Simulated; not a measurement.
# Ti₅As₃: crystal structure

Ti₅As₃, orthorhombic, space group Pnma (No. 62); a = 9.808 Å, b = 7.734 Å and c = 6.738 Å. Cell and atoms were relaxed with r²SCAN.

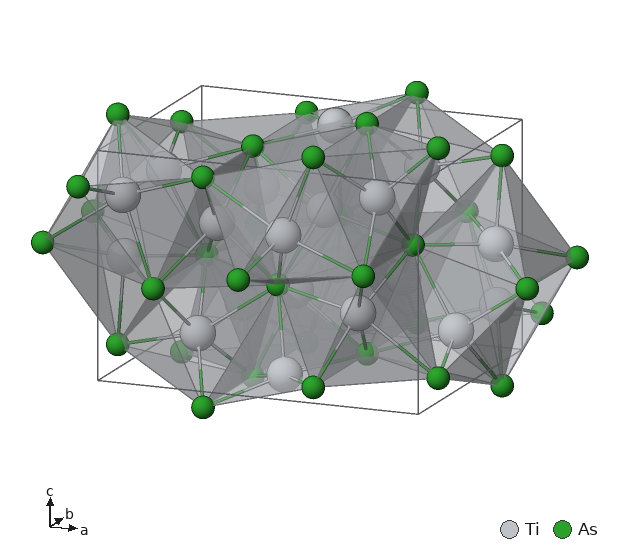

The Ti atoms sit inside the shaded polyhedra. The frame is the conventional cell. Atoms beyond the cell are drawn where they complete the neighbours of those inside.

Of the 20 Ti atoms in the cell, 16 have five As neighbours, 2.48–2.80 Å away, at the corners of a distorted square pyramid. The other 4 have six As neighbours, five at 2.52–2.71 Å and one at 2.96 Å, at the corners of a distorted octahedron. Taken together, the bonds run through the whole crystal in three dimensions.

With 4 formula units in a cell of 511.1 Å³ the density is 6.03 g/cm³. The structure is taken as given: this run doesn't tell whether it is the form that the compound takes at room conditions.

The run (cell relaxation, r2SCAN, Ti5As3, 32 atoms, k-mesh 4×5×6, cutoff 500 eV) took 8 min on 4 threads of Intel Xeon Platinum 8488C (Sapphire Rapids), shared host.
